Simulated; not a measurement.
**C2H8Si: geometry relaxation**

System: C2H8Si.
Method: RKS PBE0-D4/def2-TZVP.

Figures and captions count atoms from 1; the log counts them from 0 in places.

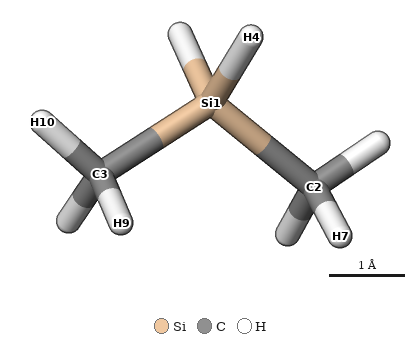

*The structure as given in the input (stick view, seen at a tilt; atoms are numbered from 1 in the order of the input).*

Key numbers

- outcome: converged
- total energy: −10077.7259 eV
- mean-field energy: −10077.5805 eV
- dispersion energy: −0.1454 eV
- SCF solution under orbital rotations: stable
- largest force (length of the vector) at the end: 0.004 eV/Å
- dipole moment: 0.81 D
- hardware: 8 threads of Intel Xeon, 31 GiB of memory available, shared host
- wall time: 2.3 s (CPU time 15 s)
- peak memory: 0.57 GiB

Input file
```yaml
crystal:
  periodic: [false, false, false]
  atoms:
    - {symbol: Si, position_ang: [-0.219666, -0.168782, 0.326457]}
    - {symbol: C, position_ang: [-1.192483, -1.689081, 0.816103]}
    - {symbol: C, position_ang: [0.431337, -0.269788, -1.419530]}
    - {symbol: H, position_ang: [-1.091140, 1.036823, 0.473846]}
    - {symbol: H, position_ang: [0.916541, 0.011217, 1.281308]}
    - {symbol: H, position_ang: [-1.562753, -1.607647, 1.840466]}
    - {symbol: H, position_ang: [-2.052384, -1.828557, 0.156130]}
    - {symbol: H, position_ang: [-0.570089, -2.585169, 0.752064]}
    - {symbol: H, position_ang: [-0.387540, -0.372465, -2.135977]}
    - {symbol: H, position_ang: [0.991781, 0.635392, -1.662826]}
    - {symbol: H, position_ang: [1.094839, -1.129885, -1.539507]}
basis:
  gaussian: {orbitals: def2-TZVP}
hamiltonian: {xc: pbe0, dispersion: d4}
relax: {f_tol: 0.005, max_steps: 200}
```

Command:
```bash
dft run in.yaml --threads 8 --pin off --events-out ev --progress --plain --max-ram 19148MiB
```

Output
```
Functional definition: PBE0
  name "PBE0"
  cite "Adamo & Barone, J. Chem. Phys. 110, 6158 (1999) doi:10.1063/1.478522"
  cite "Perdew, Burke & Ernzerhof, Phys. Rev. Lett. 77, 3865 (1996) doi:10.1103/PhysRevLett.77.3865"
  parent pbe
  parameter a = 0.25
  parameter kappa = 0.804
  parameter beta = 0.06672455060314922
  exchange = (1 - a)*pbe_x(kappa = kappa, mu = beta*pi^2/3) + a*exact_x
  correlation = pbe_c(beta = beta)
980 factors; their error is unknown
mean field evaluation 1: about -10068.4756 eV, gradient 6.4e1 eV
mean field evaluation 2: about -10065.6461 eV, gradient 6.7e1 eV
mean field evaluation 4: about -10077.5503 eV, gradient 1.3e0 eV
mean field evaluation 8: about -10077.5781 eV, gradient 2.9e-1 eV
mean field evaluation 16: about -10077.5782 eV, gradient 7.4e-5 eV
mean field -10077.57822839 eV, -370.3441690655 hartree, gradient 7.4e-5 eV, S^2 0.000000; 0 other end points of the search recorded, 0 dependent functions left out
the calculation of the forces begins
reference -10077.57825975 eV, -370.3441702179 hartree; 17, 17 occupied and 130, 130 virtual orbitals, 980 factors
relax step   1: F+E_penalty+E_count = -10077.72349358 eV  Δ(F+E_penalty+E_count) = +0.000e0 eV  max|allowed force component| = 2.579e-1 eV/Å  Δτ_max = 0.0000 Å  (25 SCF iters, accepted)
these checks for a lower state are left out or cut short: starts, cluster_reference, orbital_swaps, neighbouring_geometries, increment
980 factors; their error is unknown
mean field -10077.58019758 eV, -370.3442414319 hartree, gradient 5.1e-6 eV, S^2 0.000000; 0 other end points of the search recorded, 0 dependent functions left out
the calculation of the forces begins
reference -10077.58022898 eV, -370.3442425859 hartree; 17, 17 occupied and 130, 130 virtual orbitals, 980 factors
relax step   2: F+E_penalty+E_count = -10077.72558732 eV  Δ(F+E_penalty+E_count) = -2.094e-3 eV  max|allowed force component| = 4.098e-2 eV/Å  Δτ_max = 0.0134 Å  (29 SCF iters, accepted)
these checks for a lower state are left out or cut short: starts, cluster_reference, orbital_swaps, neighbouring_geometries, increment
980 factors; their error is unknown
mean field -10077.58046578 eV, -370.3442512880 hartree, gradient 5.1e-6 eV, S^2 0.000000; 0 other end points of the search recorded, 0 dependent functions left out
the calculation of the forces begins
reference -10077.58049720 eV, -370.3442524426 hartree; 17, 17 occupied and 130, 130 virtual orbitals, 980 factors
relax step   3: F+E_penalty+E_count = -10077.72584530 eV  Δ(F+E_penalty+E_count) = -2.580e-4 eV  max|allowed force component| = 8.612e-3 eV/Å  Δτ_max = 0.0096 Å  (29 SCF iters, accepted)
these checks for a lower state are left out or cut short: starts, cluster_reference, orbital_swaps, neighbouring_geometries, increment
980 factors; their error is unknown
mean field evaluation 32: about -10077.5804 eV, gradient 1.1e-1 eV
mean field -10077.58046132 eV, -370.3442511242 hartree, gradient 1.4e-5 eV, S^2 0.000000; 0 other end points of the search recorded, 0 dependent functions left out
the calculation of the forces begins
reference -10077.58049275 eV, -370.3442522791 hartree; 17, 17 occupied and 130, 130 virtual orbitals, 980 factors
relax step   4: F+E_penalty+E_count = -10077.72586016 eV  Δ(F+E_penalty+E_count) = -1.486e-5 eV  max|allowed force component| = 3.299e-3 eV/Å  Δτ_max = 0.0027 Å  (21 SCF iters, accepted)
```

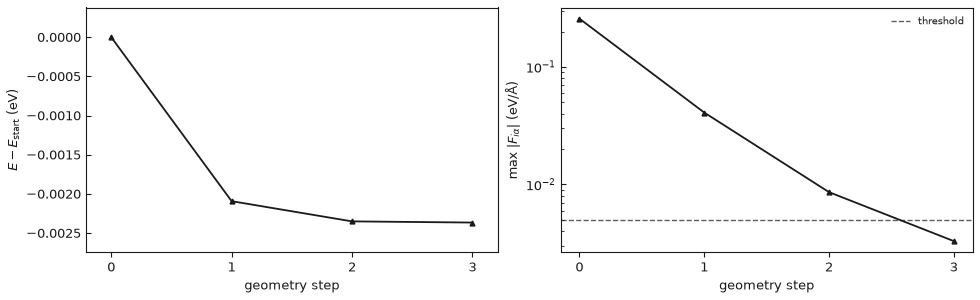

*Progress of the relaxation, step by step (the first geometry is step 0 here and step 1 in the log).*

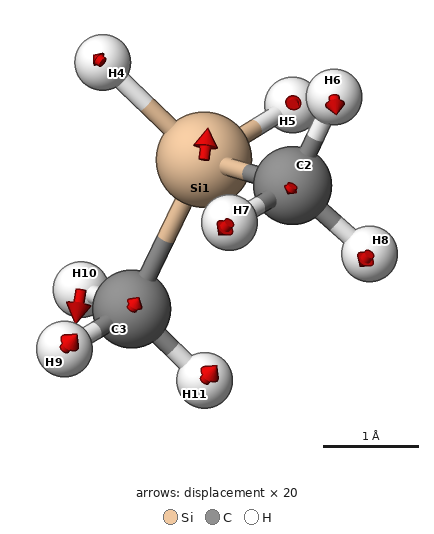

*The starting structure with the displacements as red arrows, magnified 20 times (ball-and-stick view, seen at a tilt). The two geometries are laid on each other by the best rigid fit.*

The energy falls by 0.002 eV in 3 geometry steps. Largest force component: 0.26 eV/Å at the start, 0.0033 eV/Å at the end. The largest move after the best rigid fit is that of H10, 0.019 Å. By element the largest moves are H 0.019 Å, Si 0.018 Å, C 0.009 Å. (Atoms are counted from 1 in the order of the input.)

```
980 factors; their error is unknown
mean field -10077.58046132 eV, -370.3442511242 hartree, gradient 1.5e-5 eV, S^2 0.000000; 1 other end points of the search recorded, 0 dependent functions left out
the calculation of the forces begins
reference -10077.58049275 eV, -370.3442522791 hartree; 17, 17 occupied and 130, 130 virtual orbitals, 980 factors
Total energy: -10077.72589159 eV, -370.3495955879 hartree
Atom 0 at    -0.219908    -0.158671     0.340888 Å, force    -0.000001     0.000038     0.000038 eV/Å
Atom 1 at    -1.190236    -1.688883     0.810613 Å, force    -0.000523     0.001484     0.003277 eV/Å
Atom 2 at     0.427779    -0.270638    -1.411734 Å, force     0.001564     0.003299     0.000380 eV/Å
Atom 3 at    -1.091772     1.043955     0.473581 Å, force    -0.000544    -0.000741    -0.000844 eV/Å
Atom 4 at     0.922426     0.015413     1.283670 Å, force     0.000139    -0.001122    -0.000594 eV/Å
Atom 5 at    -1.565168    -1.616881     1.834100 Å, force    -0.000169    -0.000337    -0.000022 eV/Å
Atom 6 at    -2.047511    -1.825622     0.146679 Å, force    -0.000303    -0.000188    -0.000981 eV/Å
Atom 7 at    -0.564943    -2.582679     0.743049 Å, force     0.000542    -0.000618    -0.000663 eV/Å
Atom 8 at    -0.393807    -0.376054    -2.124694 Å, force    -0.000781    -0.000629    -0.000296 eV/Å
Atom 9 at     0.992765     0.625214    -1.679177 Å, force     0.000066    -0.000148    -0.000351 eV/Å
Atom 10 at     1.088819    -1.133097    -1.528441 Å, force     0.000010    -0.001039     0.000055 eV/Å
Dipole moment:    -0.025870    -0.131684    -0.102870 e Å
```

Trajectory as extended XYZ (Å, eV, eV/Å), 4 frames, from step=1 to step=4
```
11
Properties=species:S:1:pos:R:3:forces:R:3 step=1 energy=-10077.72349
Si   -0.2197   -0.1688    0.3265   -0.0378   0.1180   0.2579
C    -1.1925   -1.6891    0.8161   -0.0017  -0.0450  -0.0570
C     0.4313   -0.2698   -1.4195   -0.0119  -0.0345  -0.0164
H    -1.0911    1.0368    0.4738    0.0262  -0.0402  -0.0493
H     0.9165    0.0112    1.2813   -0.0134  -0.0198  -0.0658
H    -1.5628   -1.6076    1.8405    0.0084   0.0137  -0.0034
H    -2.0524   -1.8286    0.1561   -0.0092  -0.0103   0.0050
H    -0.5701   -2.5852    0.7521   -0.0061  -0.0110   0.0059
H    -0.3875   -0.3725   -2.1360    0.0151   0.0237  -0.0109
H     0.9918    0.6354   -1.6628    0.0137  -0.0173  -0.0567
H     1.0948   -1.1299   -1.5395    0.0168   0.0226  -0.0095
11
Properties=species:S:1:pos:R:3:forces:R:3 step=2 energy=-10077.72559
Si   -0.2203   -0.1618    0.3379   -0.0059   0.0216   0.0410
C    -1.1911   -1.6898    0.8114   -0.0047  -0.0086   0.0018
C     0.4280   -0.2702   -1.4118    0.0098  -0.0005  -0.0241
H    -1.0928    1.0425    0.4673    0.0150  -0.0196   0.0077
H     0.9253    0.0120    1.2790   -0.0251   0.0002  -0.0088
H    -1.5629   -1.6114    1.8354   -0.0076  -0.0091   0.0076
H    -2.0504   -1.8287    0.1505    0.0030   0.0071   0.0013
H    -0.5680   -2.5855    0.7466    0.0029   0.0064   0.0016
H    -0.3915   -0.3736   -2.1273   -0.0013   0.0056  -0.0042
H     0.9912    0.6295   -1.6696    0.0067  -0.0046  -0.0226
H     1.0909   -1.1308   -1.5310    0.0072   0.0013  -0.0013
11
Properties=species:S:1:pos:R:3:forces:R:3 step=3 energy=-10077.72585
Si   -0.2202   -0.1597    0.3400    0.0017   0.0086   0.0067
C    -1.1906   -1.6889    0.8115   -0.0033  -0.0060   0.0006
C     0.4283   -0.2699   -1.4120    0.0017  -0.0016  -0.0063
H    -1.0929    1.0425    0.4717    0.0030   0.0003   0.0027
H     0.9228    0.0132    1.2824   -0.0025   0.0031   0.0006
H    -1.5651   -1.6161    1.8351    0.0010   0.0027   0.0008
H    -2.0485   -1.8259    0.1484    0.0001  -0.0018  -0.0023
H    -0.5657   -2.5830    0.7448    0.0000  -0.0017  -0.0024
H    -0.3928   -0.3745   -2.1256   -0.0008  -0.0026  -0.0013
H     0.9932    0.6263   -1.6784   -0.0001   0.0016   0.0022
H     1.0899   -1.1318   -1.5293   -0.0008  -0.0026  -0.0013
11
Properties=species:S:1:pos:R:3:forces:R:3 step=4 energy=-10077.72586
Si   -0.2199   -0.1587    0.3409    0.0000   0.0000   0.0000
C    -1.1902   -1.6889    0.8106   -0.0005   0.0015   0.0033
C     0.4278   -0.2706   -1.4117    0.0016   0.0033   0.0004
H    -1.0918    1.0440    0.4736   -0.0005  -0.0007  -0.0008
H     0.9224    0.0154    1.2837    0.0001  -0.0011  -0.0006
H    -1.5652   -1.6169    1.8341   -0.0002  -0.0003   0.0000
H    -2.0475   -1.8256    0.1467   -0.0003  -0.0002  -0.0010
H    -0.5649   -2.5827    0.7430    0.0005  -0.0006  -0.0007
H    -0.3938   -0.3761   -2.1247   -0.0008  -0.0006  -0.0003
H     0.9928    0.6252   -1.6792    0.0001  -0.0001  -0.0004
H     1.0888   -1.1331   -1.5284    0.0000  -0.0010   0.0001
```

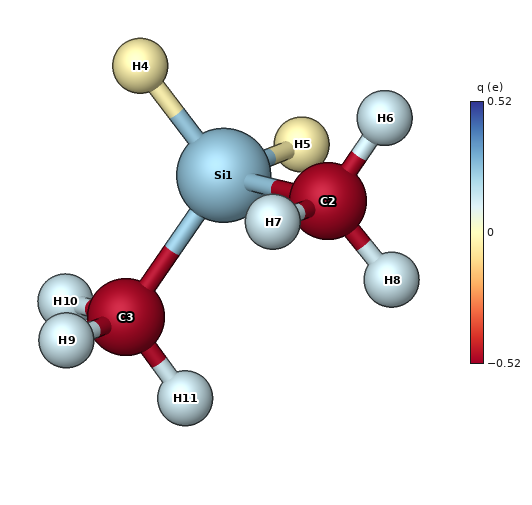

*Mulliken charges, as the colour of each atom (ball-and-stick view, seen at a tilt; atoms are numbered from 1 in the order of the input; Mulliken charges depend strongly on the basis).*

By element: Si +0.24, C −0.50 and H −0.04 to +0.14 e.
